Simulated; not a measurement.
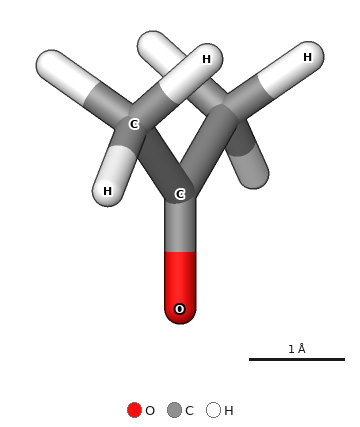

*The input geometry (stick view, seen at an oblique angle).*

Bond lengths as drawn: C–C 1.51 Å, C–H 1.09 Å and C–O 1.21 Å.

# Frequency calculation of C₃H₆O

- system: C₃H₆O
- method: RKS PBE0-D4/def2-TZVP

The geometry comes from this level: PBE0-D4/def2-TZVP. Figures and captions count atoms from 1; the log counts them from 0 in places.

Input:
```yaml
crystal:
  periodic: [false, false, false]
  atoms:
    - {symbol: O, position_ang: [-0.591863, 0.510287, 0.688525]}
    - {symbol: C, position_ang: [0.533378, 0.812534, 0.998442]}
    - {symbol: C, position_ang: [0.846904, 1.452821, 2.325249]}
    - {symbol: C, position_ang: [1.702392, 0.569524, 0.080231]}
    - {symbol: H, position_ang: [1.596925, 0.866687, 2.863797]}
    - {symbol: H, position_ang: [-0.058360, 1.536958, 2.923462]}
    - {symbol: H, position_ang: [1.277132, 2.446229, 2.167218]}
    - {symbol: H, position_ang: [2.405265, -0.125469, 0.549490]}
    - {symbol: H, position_ang: [1.356112, 0.156158, -0.865151]}
    - {symbol: H, position_ang: [2.249690, 1.499705, -0.096626]}
basis:
  gaussian: {orbitals: def2-TZVP}
hamiltonian: {xc: pbe0, dispersion: d4}
phonons: {temperatures: {t_min: 298.15, t_max: 900, t_step: 200}}
```

Hardware: 5 CPU threads and a GPU, shared host.

Launched with:
```bash
dft run in.yaml --threads 5 --pin off --events-out ev --progress --plain --max-ram 66560MiB --backend cuda --devices 0, --max-vram 37GiB
```

What the program printed:
```
Functional definition: PBE0
  name "PBE0"
  cite "Adamo & Barone, J. Chem. Phys. 110, 6158 (1999) doi:10.1063/1.478522"
  cite "Perdew, Burke & Ernzerhof, Phys. Rev. Lett. 77, 3865 (1996) doi:10.1103/PhysRevLett.77.3865"
  parent pbe
  parameter a = 0.25
  parameter kappa = 0.804
  parameter beta = 0.06672455060314922
  exchange = (1 - a)*pbe_x(kappa = kappa, mu = beta*pi^2/3) + a*exact_x
  correlation = pbe_c(beta = beta)
955 factors; their error is unknown
mean field evaluation 1: about -5244.0044 eV, gradient 6.2e1 eV
mean field evaluation 2: about -5241.5036 eV, gradient 7.1e1 eV
mean field evaluation 4: about -5251.8638 eV, gradient 3.0e0 eV
mean field evaluation 8: about -5251.8818 eV, gradient 2.5e-2 eV
mean field evaluation 16: about -5251.8776 eV, gradient 3.1e-5 eV
mean field -5251.87755047 eV, -193.0029401293 hartree, gradient 3.1e-5 eV, S^2 0.000000; 0 other end points of the search recorded, 0 dependent functions left out
the calculation of the forces begins
reference -5251.87757750 eV, -193.0029411225 hartree; 16, 16 occupied and 144, 144 virtual orbitals, 955 factors
these checks for a lower state are left out or cut short: stability, starts, cluster_reference, orbital_swaps, neighbouring_geometries, increment
955 factors; their error is unknown
mean field -5251.87730349 eV, -193.0029310528 hartree, gradient 2.2e-6 eV, S^2 0.000000; 0 other end points of the search recorded, 0 dependent functions left out
[... from here on the field's lines of each further geometry are left out, up to the last ...]
the calculation of the forces begins
reference -5251.87755715 eV, -193.0029403748 hartree; 16, 16 occupied and 144, 144 virtual orbitals, 955 factors
these checks for a lower state are left out or cut short: stability, starts, cluster_reference, orbital_swaps, neighbouring_geometries, increment
955 factors; their error is unknown
mean field -5251.87753890 eV, -193.0029397041 hartree, gradient 2.2e-6 eV, S^2 0.000000; 0 other end points of the search recorded, 0 dependent functions left out
the calculation of the forces begins
reference -5251.87756593 eV, -193.0029406974 hartree; 16, 16 occupied and 144, 144 virtual orbitals, 955 factors
Total energy: -5251.99753014 eV, -193.0073493007 hartree
Atom 0 at    -0.591863     0.510287     0.688525 Å, force     0.001900     0.001160     0.000425 eV/Å
Atom 1 at     0.533378     0.812534     0.998442 Å, force    -0.001268     0.000339    -0.001010 eV/Å
Atom 2 at     0.846904     1.452821     2.325249 Å, force     0.000742    -0.000205     0.002516 eV/Å
Atom 3 at     1.702392     0.569524     0.080231 Å, force     0.003610    -0.003200    -0.000477 eV/Å
Atom 4 at     1.596925     0.866687     2.863797 Å, force    -0.001746     0.001680    -0.001128 eV/Å
Atom 5 at    -0.058360     1.536958     2.923462 Å, force     0.001518     0.000084    -0.000525 eV/Å
Atom 6 at     1.277132     2.446229     2.167218 Å, force    -0.001133    -0.001685     0.000289 eV/Å
Atom 7 at     2.405265    -0.125469     0.549490 Å, force    -0.002492     0.003392    -0.002464 eV/Å
Atom 8 at     1.356112     0.156158    -0.865151 Å, force     0.001478     0.001439     0.002126 eV/Å
Atom 9 at     2.249690     1.499705    -0.096626 Å, force    -0.002609    -0.003004     0.000249 eV/Å
Dipole moment:     0.582224     0.155942     0.160512 e Å
Vibrations: 38.15 136.66 378.21 490.50 537.42 805.12 873.48 888.47 1079.71 1115.72 1245.58 1375.13 1385.45 1448.64 1454.17 1460.45 1478.10 1826.40 3048.37 3054.76 3113.66 3120.55 3171.52 3172.75 cm⁻¹, zero-point energy 2.275044 eV
```

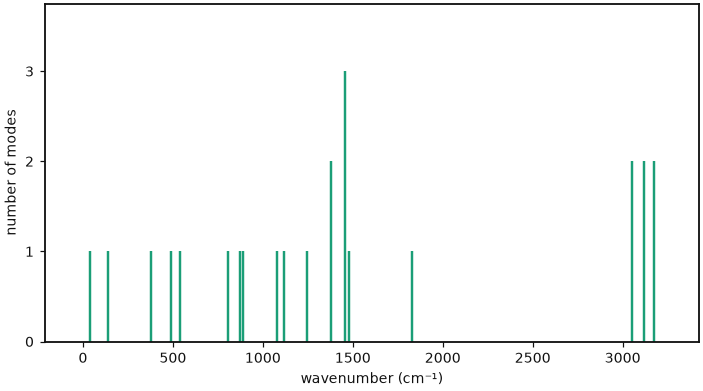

*Harmonic vibrational wavenumbers from the force constants; neighbouring modes closer than 14 cm⁻¹ are counted in one stick.*

24 modes from 38 to 3173 cm⁻¹, none imaginary.

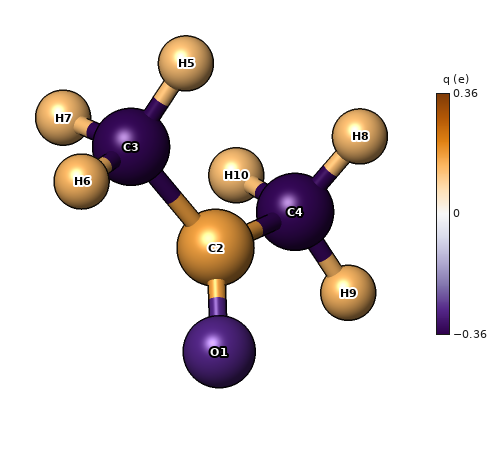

*Mulliken charges, as the colour of each atom (ball-and-stick view, seen at a tilt; atoms are numbered from 1 in the order of the input).*

By element: O −0.29, C −0.35 to +0.18 and H +0.13 to +0.14 e.

Results in brief:

| quantity | value |
| --- | --- |
| outcome | converged |
| total energy | −5251.9975 eV |
| mean-field energy | −5251.8776 eV |
| dispersion energy | −0.1200 eV |
| largest force (length of the vector) | 0.005 eV/Å |
| dipole moment | 3.00 D |
| wall time | 71 s (CPU time 44 s; the host was busy) |
| peak memory | 0.97 GiB |

Hardware: one NVIDIA H100 GPU, with 5 threads of AMD EPYC 7R13. The machine and GPU were shared with other jobs. The program was a development build.
